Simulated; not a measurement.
**AlH4 (doublet): one geometry, many settings at distance H2–H3 = 0.698 Å**

What do other methods and options give for AlH4 (doublet) at this geometry, and how long do they take?

Computed with an electronic-structure code, Gaussian basis. Level: the settings change from run to run.

27 further runs of the same task are left out: 8 for a known fault of the program, 4 for a mislabelled method, 10 that didn't finish, 5 set aside as unsound or not needed.

### 1 The geometry

The geometry derives from a PBE0/def2-TZVP stationary point (not a proven minimum). One bond is set to the value named and the two fragments are kept rigid.

5 atoms, charge 0, spin multiplicity 2.

Atoms are counted from 1 here; the program's logs count them from 0.

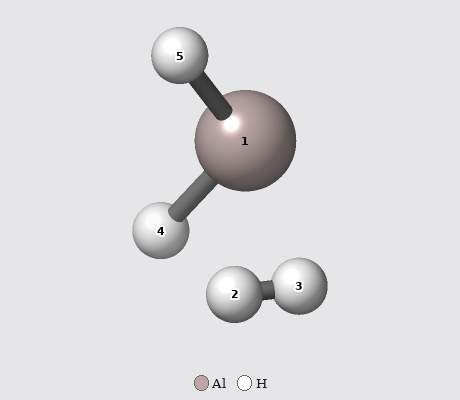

The structure; aluminium light grey, hydrogen white; atoms are numbered from 1 in the order of the file.

Geometry (Å):

```
Al   -0.0621    0.0001   -0.1329
H     0.4465    0.0018    1.9857
H    -0.2509   -0.0080    1.9589
H     0.7311    1.3833   -0.1889
H     0.7354   -1.3802   -0.1994
```

### 2 CCSDT/6-31G

The input, in.yaml:

```yaml
crystal:
  periodic: [false, false, false]
  atoms:
    - {symbol: Al, position_ang: [-0.062089, 0.000116, -0.132854]}
    - {symbol: H, position_ang: [0.446500, 0.001771, 1.985686]}
    - {symbol: H, position_ang: [-0.250918, -0.007981, 1.958927]}
    - {symbol: H, position_ang: [0.731079, 1.383279, -0.188883]}
    - {symbol: H, position_ang: [0.735390, -1.380160, -0.199376]}
basis:
  gaussian: {orbitals: 6-31G}
magnetization: {spin_polarized: true, initial_magnetization: 1}
hamiltonian: {xc: {name: B3LYP}}
correlation: {method: ccsdt, electrons: all}
scf: {lower_state_search: light}
output: {forces: true}
```

Command:

```sh
dft run in.yaml --threads 1 --pin off --events-out ev --progress --plain --max-ram 2393MiB
```

Standard output:

```text
Functional definition: B3LYP
  name "B3LYP"
  cite "Stephens, Devlin, Chabalowski & Frisch, J. Phys. Chem. 98, 11623 (1994) doi:10.1021/j100096a001"
  cite "Becke, Phys. Rev. A 38, 3098 (1988) doi:10.1103/PhysRevA.38.3098"
  cite "Lee, Yang & Parr, Phys. Rev. B 37, 785 (1988) doi:10.1103/PhysRevB.37.785"
  cite "Vosko, Wilk & Nusair, Can. J. Phys. 58, 1200 (1980) doi:10.1139/p80-159"
  parameter a0 = 0.2
  parameter ax = 0.72
  parameter ac = 0.81
  exchange = (1 - a0 - ax)*slater_x + ax*b88_x + a0*exact_x
  correlation = (1 - ac)*vwn_rpa_c + ac*lyp_c
465 factors; integrals over basis functions are off by at most 8.1e-8 eV
mean field evaluation 1: about -6658.7731 eV, gradient 6.8e0 eV
mean field evaluation 2: about -6658.8476 eV, gradient 6.6e0 eV
mean field evaluation 4: about -6659.2580 eV, gradient 3.7e-1 eV
mean field evaluation 8: about -6659.2605 eV, gradient 2.2e-2 eV
mean field evaluation 16: about -6659.2605 eV, gradient 9.5e-6 eV
mean field -6659.26052673 eV, -244.7233105483 hartree, gradient 1.8e-6 eV, S^2 0.750443; 0 other end points of the search recorded, 0 dependent functions left out
reference -6642.29954536 eV, -244.1000059797 hartree; 9, 8 occupied and 12, 13 virtual orbitals, 465 factors
second order -1.48191538 eV of doubles, -0.13944372 eV of singles
cycle   1  -1.96850974 eV  change   -3.5e-1 eV  update   5.0e-2
cycle   2  -2.15768126 eV  change   -1.9e-1 eV  update   2.1e-2
cycle   3  -2.16493018 eV  change   -7.2e-3 eV  update   5.5e-3
cycle   4  -2.16849287 eV  change   -3.6e-3 eV  update   2.1e-3
cycle   5  -2.16821372 eV  change    2.8e-4 eV  update   6.8e-4
cycle   6  -2.16817486 eV  change    3.9e-5 eV  update   2.3e-4
cycle   7  -2.16827211 eV  change   -9.7e-5 eV  update   8.4e-5
cycle   8  -2.16828594 eV  change   -1.4e-5 eV  update   2.6e-5
cycle   9  -2.16828018 eV  change    5.8e-6 eV  update   9.4e-6
cycle  10  -2.16827872 eV  change    1.5e-6 eV  update   4.3e-6
cycle  11  -2.16827783 eV  change    8.9e-7 eV  update   1.7e-6
the calculation of the forces begins
Total energy: -6644.46782319 eV, -244.1796887203 hartree
Atom 0 at    -0.062089     0.000116    -0.132854 Å, force    -0.508973     0.000995    -0.619453 eV/Å
Atom 1 at     0.446500     0.001771     1.985686 Å, force     2.263465     0.030171     0.385777 eV/Å
Atom 2 at    -0.250918    -0.007981     1.958927 Å, force    -2.216835    -0.032472     0.256339 eV/Å
Atom 3 at     0.731079     1.383279    -0.188883 Å, force     0.230584     0.412691    -0.010714 eV/Å
Atom 4 at     0.735390    -1.380160    -0.199376 Å, force     0.231760    -0.411385    -0.011949 eV/Å
Dipole moment:    -0.099528    -0.000647     0.205248 e Å
```

Wall time 15 s (1 thread of Arm Neoverse V1, shared host); peak memory 0.36 GiB.

From the report: ⟨S²⟩ of the determinant 0.750 (pure doublet: 0.75); correlation -2.1683 eV; T1 0.013; largest double amplitude 0.04. The orbitals are Kohn-Sham ones, so correlation energy and T1 don't compare with those on Hartree-Fock orbitals.

### 3 CCSD(T)/aug-cc-pVDZ

in.yaml, as its differences from that of step 2:

```diff
@@ -9,7 +9,5 @@
 basis:
-  gaussian: {orbitals: 6-31G}
-magnetization: {spin_polarized: true, initial_magnetization: 1}
+  gaussian: {orbitals: aug-cc-pVDZ}
+magnetization: {spin_polarized: false, initial_magnetization: 1}
 hamiltonian: {xc: {name: B3LYP}}
-correlation: {method: ccsdt, electrons: all}
-scf: {lower_state_search: light}
-output: {forces: true}
+correlation: {method: ccsd_t, electrons: outside_noble_gas}
```

Same command.

Standard output:

```text
Functional definition: B3LYP
  name "B3LYP"
  cite "Stephens, Devlin, Chabalowski & Frisch, J. Phys. Chem. 98, 11623 (1994) doi:10.1021/j100096a001"
  cite "Becke, Phys. Rev. A 38, 3098 (1988) doi:10.1103/PhysRevA.38.3098"
  cite "Lee, Yang & Parr, Phys. Rev. B 37, 785 (1988) doi:10.1103/PhysRevB.37.785"
  cite "Vosko, Wilk & Nusair, Can. J. Phys. 58, 1200 (1980) doi:10.1139/p80-159"
  parameter a0 = 0.2
  parameter ax = 0.72
  parameter ac = 0.81
  exchange = (1 - a0 - ax)*slater_x + ax*b88_x + a0*exact_x
  correlation = (1 - ac)*vwn_rpa_c + ac*lyp_c
605 factors; integrals over basis functions are off by at most 6.4e-4 eV
mean field evaluation 1: about -6659.2609 eV, gradient 1.2e1 eV
mean field evaluation 2: about -6659.2723 eV, gradient 1.2e1 eV
mean field evaluation 4: about -6660.0875 eV, gradient 1.1e0 eV
mean field evaluation 8: about -6660.0969 eV, gradient 4.1e-3 eV
mean field -6660.09689732 eV, -244.7540466009 hartree, gradient 9.1e-6 eV, S^2 0.750000; 0 other end points of the search recorded, 0 dependent functions left out
mean field evaluation 16: about -6642.6798 eV, gradient 7.6e0 eV
5 core orbitals not correlated: weight in the atoms' cores, before any rotation towards them, 1.000 or more for the frozen orbitals, at most 0.000 for the correlated occupied ones
reference -6643.41187148 eV, -244.1408832106 hartree; 4, 3 occupied and 54, 55 virtual orbitals, 605 factors
second order -2.55196755 eV of doubles, -0.14144210 eV of singles
cycle   1  -3.21629605 eV  change   -5.2e-1 eV  update   5.1e-2
cycle   2  -3.40064015 eV  change   -1.8e-1 eV  update   1.6e-2
cycle   3  -3.40486612 eV  change   -4.2e-3 eV  update   3.1e-3
cycle   4  -3.40536566 eV  change   -5.0e-4 eV  update   1.1e-3
cycle   5  -3.40518894 eV  change    1.8e-4 eV  update   4.1e-4
cycle   6  -3.40509016 eV  change    9.9e-5 eV  update   1.4e-4
cycle   7  -3.40511603 eV  change   -2.6e-5 eV  update   5.3e-5
cycle   8  -3.40512780 eV  change   -1.2e-5 eV  update   2.0e-5
cycle   9  -3.40512312 eV  change    4.7e-6 eV  update   6.8e-6
perturbative correction -0.04953578 eV, -0.0018204065 hartree
Total energy: -6646.86653038 eV, -244.2678395835 hartree
```

It took 3.4 s on 1 thread of Arm Neoverse V1, shared host.

From the report: correlation -3.4547 eV; T1 0.022; largest double amplitude 0.02. The orbitals are Kohn-Sham ones, so correlation energy and T1 don't compare with those on Hartree-Fock orbitals.

### 4 CCSDT on UHF/6-31++G**

in.yaml, as its differences from that of step 3:

```diff
@@ -9,5 +9,6 @@
 basis:
-  gaussian: {orbitals: aug-cc-pVDZ}
-magnetization: {spin_polarized: false, initial_magnetization: 1}
-hamiltonian: {xc: {name: B3LYP}}
-correlation: {method: ccsd_t, electrons: outside_noble_gas}
+  gaussian: {orbitals: "6-31++G**"}
+magnetization: {spin_polarized: true, initial_magnetization: 1}
+correlation: {method: ccsdt, electrons: outside_noble_gas, diis_vectors: 1}
+accuracy: high
+scf: {lower_state_search: full}
```

The command is unchanged.

Standard output:

```text
Functional definition: HF
  name "HF"
  cite "Fock, Z. Phys. 61, 126 (1930) doi:10.1007/BF01340294"
  parent pbe
  exchange = exact_x
  correlation = 0
925 factors; integrals over basis functions are off by at most 3.6e-9 eV
mean field evaluation 1: about -6642.3890 eV, gradient 7.6e0 eV
mean field evaluation 2: about -6642.4122 eV, gradient 7.6e0 eV
mean field evaluation 4: about -6643.3300 eV, gradient 6.7e-1 eV
mean field evaluation 8: about -6643.3440 eV, gradient 3.5e-3 eV
mean field evaluation 16: about -6643.1678 eV, gradient 2.5e0 eV
mean field evaluation 32: about -6643.3440 eV, gradient 1.3e-8 eV
mean field evaluation 64: about -6640.2326 eV, gradient 6.4e-3 eV
mean field -6643.34398925 eV, -244.1383885847 hartree, gradient 3.0e-8 eV, S^2 0.751986; 3 other end points of the search recorded, 0 dependent functions left out
determinant -6643.34398925 eV, -244.1383885847 hartree, with singles and doubles -6646.24758451 eV, -244.2450937422 hartree
determinant -6640.23265097 eV, -244.0240490118 hartree, with singles and doubles -6643.33716264 eV, -244.1381377113 hartree
5 core orbitals not correlated: weight in the atoms' cores, before any rotation towards them, 1.000 or more for the frozen orbitals, at most 0.000 for the correlated occupied ones
reference -6643.34398925 eV, -244.1383885847 hartree; 4, 3 occupied and 38, 39 virtual orbitals, 925 factors
second order -2.23049603 eV of doubles, -0.00000000 eV of singles
cycle   1  -2.67884902 eV  change   -4.5e-1 eV  update   5.3e-2
cycle   2  -2.90122667 eV  change   -2.2e-1 eV  update   2.3e-2
cycle   3  -2.91522154 eV  change   -1.4e-2 eV  update   7.5e-3
cycle   4  -2.91899987 eV  change   -3.8e-3 eV  update   3.6e-3
cycle   5  -2.91669345 eV  change    2.3e-3 eV  update   1.2e-3
cycle   6  -2.91544215 eV  change    1.3e-3 eV  update   5.6e-4
cycle   7  -2.91487608 eV  change    5.7e-4 eV  update   2.6e-4
cycle   8  -2.91478854 eV  change    8.8e-5 eV  update   1.2e-4
cycle   9  -2.91474139 eV  change    4.7e-5 eV  update   6.3e-5
cycle  10  -2.91471820 eV  change    2.3e-5 eV  update   3.6e-5
cycle  11  -2.91470000 eV  change    1.8e-5 eV  update   2.2e-5
cycle  12  -2.91469180 eV  change    8.2e-6 eV  update   1.3e-5
cycle  13  -2.91468788 eV  change    3.9e-6 eV  update   7.8e-6
cycle  14  -2.91468661 eV  change    1.3e-6 eV  update   5.0e-6
cycle  15  -2.91468588 eV  change    7.3e-7 eV  update   3.3e-6
cycle  16  -2.91468572 eV  change    1.6e-7 eV  update   2.2e-6
cycle  17  -2.91468567 eV  change    5.1e-8 eV  update   1.4e-6
cycle  18  -2.91468570 eV  change   -2.9e-8 eV  update   8.9e-7
cycle  19  -2.91468573 eV  change   -2.9e-8 eV  update   5.9e-7
cycle  20  -2.91468577 eV  change   -4.0e-8 eV  update   4.0e-7
cycle  21  -2.91468579 eV  change   -2.5e-8 eV  update   2.7e-7
cycle  22  -2.91468580 eV  change   -9.5e-9 eV  update   1.7e-7
cycle  23  -2.91468583 eV  change   -2.7e-8 eV  update   1.1e-7
cycle  24  -2.91468580 eV  change    2.6e-8 eV  update   7.9e-8
cycle  25  -2.91468581 eV  change   -5.8e-9 eV  update   5.5e-8
cycle  26  -2.91468581 eV  change   -5.2e-9 eV  update   3.8e-8
cycle  27  -2.91468582 eV  change   -6.0e-9 eV  update   2.7e-8
cycle  28  -2.91468582 eV  change    2.2e-9 eV  update   2.0e-8
cycle  29  -2.91468583 eV  change   -8.7e-9 eV  update   1.8e-8
cycle  30  -2.91468583 eV  change   -1.9e-9 eV  update   1.1e-8
cycle  31  -2.91468583 eV  change  -2.0e-10 eV  update   6.7e-9
cycle  32  -2.91468583 eV  change   5.3e-10 eV  update   2.1e-9
cycle  33  -2.91468583 eV  change   1.0e-10 eV  update  7.3e-10
Total energy: -6646.25867508 eV, -244.2455013133 hartree
```

Run time: 32 s. Hardware: 1 thread of Arm Neoverse V1, shared host; peak memory 0.25 GiB.

From the report: ⟨S²⟩ of the determinant 0.752 (pure doublet: 0.75); correlation -2.9147 eV; T1 0.013; largest double amplitude 0.04.

### 5 CCSDT(Q)/B on ROHF/def2-SVP

in.yaml, as its differences from that of step 4:

```diff
@@ -9,6 +9,7 @@
 basis:
-  gaussian: {orbitals: "6-31++G**"}
-magnetization: {spin_polarized: true, initial_magnetization: 1}
-correlation: {method: ccsdt, electrons: outside_noble_gas, diis_vectors: 1}
+  gaussian: {orbitals: def2-SVP}
+magnetization: {spin_polarized: false, initial_magnetization: 1}
+correlation: {method: ccsdt_q_b, electrons: valence}
 accuracy: high
-scf: {lower_state_search: full}
+scf: {lower_state_search: off}
+output: {forces: true}
```

Launched as before.

Standard output:

```text
Functional definition: HF
  name "HF"
  cite "Fock, Z. Phys. 61, 126 (1930) doi:10.1007/BF01340294"
  parent pbe
  exchange = exact_x
  correlation = 0
these checks for a lower state are left out or cut short: starts, cluster_reference, orbital_swaps, neighbouring_geometries, increment
756 factors; integrals over basis functions are off by at most 3.9e-9 eV
mean field evaluation 1: about -6640.6747 eV, gradient 9.8e0 eV
mean field evaluation 2: about -6640.6765 eV, gradient 9.8e0 eV
mean field evaluation 4: about -6641.4947 eV, gradient 3.6e-1 eV
mean field evaluation 8: about -6641.4966 eV, gradient 1.3e-4 eV
mean field -6641.49656557 eV, -244.0704970168 hartree, gradient 2.9e-8 eV, S^2 0.750000; 0 other end points of the search recorded, 0 dependent functions left out
5 core orbitals not correlated: weight in the atoms' cores, before any rotation towards them, 1.000 or more for the frozen orbitals, at most 0.000 for the correlated occupied ones
reference -6641.49656557 eV, -244.0704970168 hartree; 4, 3 occupied and 29, 30 virtual orbitals, 756 factors
second order -2.29347003 eV of doubles, -0.01229710 eV of singles
cycle   1  -2.80575503 eV  change   -5.0e-1 eV  update   5.4e-2
cycle   2  -3.04050336 eV  change   -2.3e-1 eV  update   2.3e-2
cycle   3  -3.05268877 eV  change   -1.2e-2 eV  update   7.5e-3
cycle   4  -3.05537875 eV  change   -2.7e-3 eV  update   2.8e-3
cycle   5  -3.05433147 eV  change    1.0e-3 eV  update   9.4e-4
cycle   6  -3.05418361 eV  change    1.5e-4 eV  update   3.7e-4
cycle   7  -3.05437793 eV  change   -1.9e-4 eV  update   1.4e-4
cycle   8  -3.05441451 eV  change   -3.7e-5 eV  update   5.3e-5
cycle   9  -3.05438869 eV  change    2.6e-5 eV  update   2.1e-5
cycle  10  -3.05438929 eV  change   -6.0e-7 eV  update   1.1e-5
cycle  11  -3.05439110 eV  change   -1.8e-6 eV  update   5.0e-6
cycle  12  -3.05439227 eV  change   -1.2e-6 eV  update   2.1e-6
cycle  13  -3.05439103 eV  change    1.2e-6 eV  update   1.0e-6
cycle  14  -3.05439008 eV  change    9.5e-7 eV  update   4.3e-7
cycle  15  -3.05439003 eV  change    4.5e-8 eV  update   1.7e-7
cycle  16  -3.05439017 eV  change   -1.3e-7 eV  update   6.9e-8
cycle  17  -3.05439022 eV  change   -5.4e-8 eV  update   3.2e-8
cycle  18  -3.05439023 eV  change   -8.3e-9 eV  update   1.8e-8
cycle  19  -3.05439023 eV  change   -5.9e-9 eV  update   1.7e-8
cycle  20  -3.05439024 eV  change   -2.0e-9 eV  update   6.6e-9
cycle  21  -3.05439023 eV  change    2.7e-9 eV  update   2.7e-9
cycle  22  -3.05439023 eV  change    2.4e-9 eV  update   1.0e-9
cycle  23  -3.05439023 eV  change   3.8e-10 eV  update  3.4e-10
perturbative correction -0.00048677 eV, -0.0000178886 hartree
the calculation of the forces begins
Total energy: -6644.55144258 eV, -244.1827616760 hartree
Atom 0 at    -0.062089     0.000116    -0.132854 Å, force     0.102367     0.001396    -0.171725 eV/Å
Atom 1 at     0.446500     0.001771     1.985686 Å, force     2.993447     0.041164     0.137285 eV/Å
Atom 2 at    -0.250918    -0.007981     1.958927 Å, force    -3.005104    -0.042974     0.036519 eV/Å
Atom 3 at     0.731079     1.383279    -0.188883 Å, force    -0.045152    -0.077853    -0.002291 eV/Å
Atom 4 at     0.735390    -1.380160    -0.199376 Å, force    -0.045557     0.078266     0.000211 eV/Å
Dipole moment:    -0.109234    -0.000759     0.241812 e Å
Checks for a lower state left out: starts, cluster_reference, orbital_swaps, neighbouring_geometries, increment
```

Run time: 67 s. Hardware: 1 thread of Arm Neoverse V1, shared host; peak memory 1.1 GiB.

From the report: correlation -3.0549 eV; T1 0.015; largest double amplitude 0.04.

### 6 The runs in one table

| level | correlated | functions | energy (eV) | time |
| --- | --- | --- | --- | --- |
| CCSDT/6-31G (on B3LYP orbitals) | all | 21 | -6644.4678 | 15 s |
| CCSD(T)/aug-cc-pVDZ (on B3LYP orbitals) | outside noble gas | 63 | -6646.8665 | 3.4 s |
| CCSDT on UHF/6-31++G** | outside noble gas | 47 | -6646.2587 | 32 s |
| CCSDT(Q)/B on ROHF/def2-SVP | valence | 38 | -6644.5514 | 67 s |

### 7 Results

```
quantity                                           value
    runs                                               4
quickest  CCSD(T)/aug-cc-pVDZ (on B3LYP orbitals), 3.4 s
 slowest               CCSDT(Q)/B on ROHF/def2-SVP, 67 s
```

**Reading.** Total energies in different bases, with other cores or another treatment of relativity can't be set against each other. CCSDT(Q)/B on ROHF/def2-SVP took 20 times as long as CCSD(T)/aug-cc-pVDZ (on B3LYP orbitals); the jobs differ in more than the method.
